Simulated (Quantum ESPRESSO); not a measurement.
# Atoms in CuSe₂

CuSe₂ (space group Pa3̄, No. 205); a = 5.972 Å. This is the relaxed structure, by LDA in Quantum ESPRESSO.

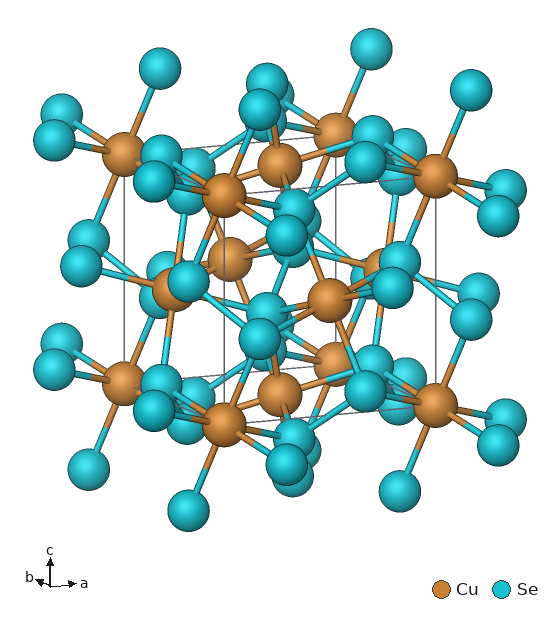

The frame is the conventional cell. Atoms beyond the cell are drawn where they complete the neighbours of those inside.

Around each Cu lie six Se, at the corners of an octahedron, 2.50 Å away. The CuSe₆ octahedra share corners with one another. Each Se is bound to three Cu and one Se. Taken together, the bonds run through the whole crystal in three dimensions.

The conventional cell holds 4 formula units in 213.0 Å³, which makes a density of 6.91 g/cm³. Whether CuSe₂ takes this structure at room conditions isn't tested here.

Run time: 9.5 min on 4 MPI ranks of Arm Neoverse V1, shared host (Quantum ESPRESSO's pw.x, cell relaxation, LDA, CuSe2, 12 atoms, k-mesh 4×4×4, cutoff 612.3 eV).

[This study's Quantum ESPRESSO runs used version 7.5.]
